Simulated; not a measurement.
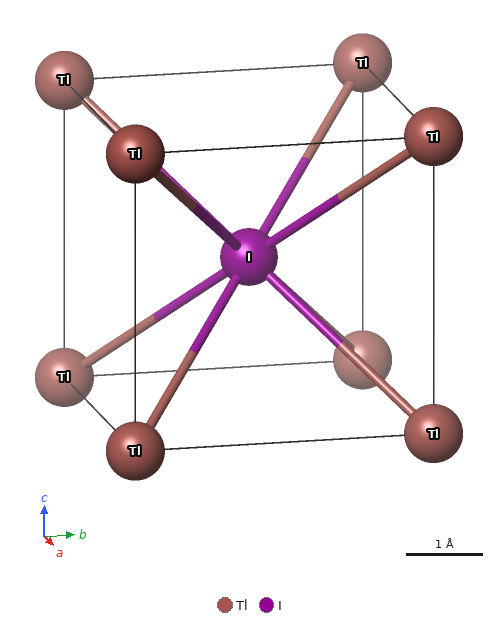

*The structure as given in the input (ball-and-stick view of the cell of the calculation, seen slightly off an axis).*

Near neighbours in the crystal (not all of them lie inside the picture): Tl has 8 I at 3.52 Å; I has 8 Tl at 3.52 Å.

## TlI: single-point calculation

System: TlI (Pm-3m, 2 atoms in the cell).
Method: DFT, PBE, dispersion d3bj, plane waves, PAW, no spin polarisation.

The structure derives from an entry of the Crystallography Open Database.

**The input**
```yaml
crystal:
  lattice:
    - [4.0660402971, 0.0, 0.0]
    - [0.0, 4.0660402971, 0.0]
    - [0.0, 0.0, 4.0660402971]
  atoms:
    - { symbol: Tl, position: [0.0, 0.0, 0.0] }
    - { symbol: I, position: [0.5, 0.5, 0.5] }
basis:
  ecutwfc: 420
kpoints:
  mp_grid: { grid: [2, 2, 2] }
hamiltonian:
  xc: pbe
  dispersion: d3bj
scf:
  occupations: { method: gaussian, width: 0.02 }
output:
  forces: true
  eigenvalues: true
  stress: true
```

Command:
```bash
dft run input.yaml --threads 1 --pin off --max-ram 2560MiB --backend cpu --events-out ev --progress --plain --runs-dir out
```

**What the program printed**
```
Engine: dft, aarch64-unknown-linux-gnu
Pseudopotentials: kind: paw
Pseudopotential: Tl, paw, valence charge 13, recommended cutoff 420 eV (normal), Tl.paw
Pseudopotential: I, paw, valence charge 17, recommended cutoff 420 eV (normal), I.paw
Functional definition: PBE
  parameter kappa = 0.804
  parameter beta = 0.06672455060314922
  exchange = pbe_x(kappa = kappa, mu = beta*pi^2/3)
  correlation = pbe_c(beta = beta)
Crystal: 2 atoms, lattice volume = 67.223 Å³
Basis set: ecut = 420 eV, 1357 PW (Γ), exchange–correlation on 60×60×60 points (8 copies of the dense FFT grid, shifted against one another)
Bands: 19, of which v1, the nominal top of the filled ones, is band 15 counted from 1 (14 counted from 0)
Symmetry: 48 space group operations
Space group: Pm-3m (ITA 221), of the structure as read, at distance tolerance 4.1e-5 Å
k-points: 4 of 8
Non-local potential: Tl, projectors of the file, l = 0: 2, l = 1: 2, l = 2: 2, l = 3: 1
Non-local potential: I, projectors of the file, l = 0: 2, l = 1: 2, l = 2: 2, l = 3: 2
PAW form: soft (Blöchl's): semilocal exchange-correlation on the pseudo side does not see the compensation charge
PAW one-centre angular grid: Tl, 590 points (default); XC on 64 Gauss nodes
PAW one-centre angular grid: I, 590 points (default); XC on 64 Gauss nodes
Initial density: superposition of atomic densities (neutral atoms: chi_scale 0, normalization atom), corrected by the library's trained network
Initial wavefunctions: pseudopotential atomic-orbital guess
Functional: x = pbe(κ = 0.804, μ = 0.2195149727645171), c = pbe(β = 0.06672455060314922)
SCF iter   1: F=—  HF=-18958.064652 eV  |F-HF|=—  |Δ(HF+E_count)|=         —  Δρ=7.67e-3  dr2=1.04e-1  ethr=1.77e-3  ⟨swp⟩=9.2  Hψ=405  notcnv=0
preconditioner: auto → Resta (q_TF=auto, 2.385 Å⁻¹)  ε∞=3.7  [insulator: Δε(μ)=1.205 eV  Ē_g=12.386 eV  σ=0.020 eV  W_gap=1.00  n_scr=18 (ndim 8)  ℏωp=20.3 eV  f_vac=0.000  D(μ)=0.00/eV (n_scr^D=0)  ε∞_Penn≈3.7]
SCF iter   2: F=—  HF=-18958.037425 eV  |F-HF|=—  |Δ(HF+E_count)|=   2.72e-2  Δρ=3.86e-3  dr2=2.53e-2  ethr=3.46e-4  ⟨swp⟩=2.5  Hψ=125  notcnv=0
SCF iter   3: F=—  HF=-18958.029771 eV  |F-HF|=—  |Δ(HF+E_count)|=   7.65e-3  Δρ=1.00e-3  dr2=7.93e-4  ethr=8.44e-5  ⟨swp⟩=3.0  Hψ=126  notcnv=0
SCF iter   4: F=—  HF=-18958.029885 eV  |F-HF|=—  |Δ(HF+E_count)|=   1.13e-4  Δρ=3.94e-4  dr2=7.03e-5  ethr=2.64e-6  ⟨swp⟩=2.0  Hψ=134  notcnv=0
SCF iter   5: F=—  HF=-18958.029996 eV  |F-HF|=—  |Δ(HF+E_count)|=   1.11e-4  Δρ=7.10e-5  dr2=1.81e-6  ethr=2.34e-7  ⟨swp⟩=2.0  Hψ=116  notcnv=0
SCF iter   6: F=-18958.029997 eV  HF=-18958.029997 eV  |F-HF|=2.51e-10  |Δ(HF+E_count)|=   9.00e-7  Δρ=1.53e-5  dr2=9.38e-8  ethr=3.33e-10  ⟨swp⟩=5.0  Hψ=424  notcnv=0
SCF 1 converged in 6 iterations: F = -18958.029997 eV  dr2 = 9.38e-8
  greatest PAW one-centre occupation: 0.999 electrons in one spin orbital (limit 2), on the I atom at site 1 (counted from 0), in its partial waves of l = 2
```

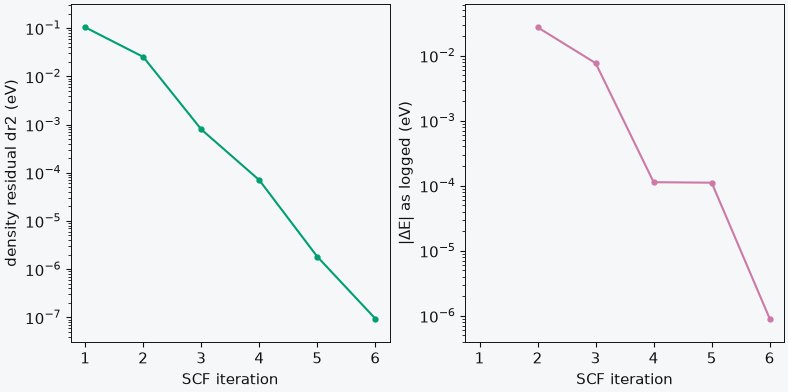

*Convergence of the self-consistent field: density residual dr2 and size of the energy change against the SCF iteration.*

The residual falls at every step.

```
SCF converged after 6 iterations
Free energy (F): -18958.029997 eV
Harris-Foulkes:  -18958.029997 eV  (|F-HF|=2.51e-10)
Internal energy: -18958.029997 eV  (E = F + TS)
E sigma→0 (E₀):  -18958.029997 eV
Fermi energy:    8.310805 eV
--- Per-component energies (eV) ---
  E_band       = -351.059340
  E_kinetic    = 524.257365
  E_local      = -2739.608821  (includes V_loc(G=0)·N_el)
  E_nonlocal   = 228.461296
  E_hartree    = 1298.101633
  E_xc         = -360.685618
  E_vxc        = -272.819450  (∫ρ·V_xc dr)
  E_paw        = -14979.215215  (= ΣΔE_a)
  E_vpaw       = -687.537282  (= ΣTr[D̂ρ^β])
  E_aug_tail   = 0.000068  (compensation charges beyond the density's cutoff)
  E_ewald      = -2928.662569
  E_disp       = -0.678135  (pairwise vdW)
  E_smearing   = -0.000000  (= −TS)
  E_closure    = 0.000000  (closes the sum)
  Σ components = -18958.029997   (vs F -18958.029997, Δ=0.00e0)
--- Forces (eV/Å), atoms counted from 1 ---
  atom   1  Tl    -0.00000000    -0.00000000     0.00000000
  atom   2  I     -0.00000000    -0.00000000    -0.00000000
  max |Σ_I F_I| component: 2.69e-24 eV/Å
--- Stress (GPa, compression-positive) ---
        7.474651       0.000000       0.000000
        0.000000       7.474651       0.000000
        0.000000       0.000000       7.474651
  P = ⅓ Tr σ = 7.4747 GPa (74.747 kbar)
--- Band table (eV) ---
  k-point 0: bands = ["-35.8037", "-35.8037", "-35.8021", "-35.8021", "-35.8021", "-4.3897", "-3.0020", "-3.0020", "-2.8552", "-2.8552", "-2.8552", "3.0225", "6.5408", "6.5408", "6.5408", "13.2472", "13.2472", "14.4568", "14.4568"]
  k-point 1: bands = ["-35.8037", "-35.8025", "-35.8024", "-35.8024", "-35.8021", "-3.8697", "-2.9930", "-2.9101", "-2.9101", "-2.8935", "-2.8509", "1.4598", "7.3422", "7.3422", "7.7936", "9.4027", "12.2381", "12.2381", "14.1722"]
  k-point 2: bands = ["-35.8031", "-35.8026", "-35.8024", "-35.8024", "-35.8019", "-3.8779", "-2.9388", "-2.8935", "-2.8935", "-2.8063", "-2.5235", "3.1313", "4.3693", "4.3693", "7.5152", "12.5840", "12.5840", "13.7550", "14.6274"]
  k-point 3: bands = ["-35.8026", "-35.8026", "-35.8026", "-35.8019", "-35.8019", "-3.2574", "-2.9783", "-2.9783", "-2.9783", "-2.8036", "-2.8036", "4.0485", "5.6811", "5.6811", "5.6811", "8.8281", "8.8281", "8.8281", "21.2268"]
```

**Summary**

| quantity | value |
| --- | --- |
| outcome | converged |
| space group (tolerance 0.01 Å) | Pm-3m (221) |
| electrons treated | 30 |
| free energy | −18958.0300 eV |
| Fermi energy | 8.311 eV |
| gap on the k-point mesh | 1.03 eV |
| pressure | 7.47 GPa |
| largest force (length of the vector) | under 0.001 eV/Å |
| hardware | 1 thread of Arm Neoverse V1, 24 GiB of memory available, shared host |
| wall time | 0.81 s |
| peak memory | 0.28 GiB |

**Notes**

Settings chosen away from the usual ones: kpoints.mp_grid.grid set to [2, 2, 2] (from [6, 6, 6]). These settings are looser than, or depart from, a standard set-up, so the numbers are not reference values for this system. Spin–orbit coupling is left out, which matters for Tl.
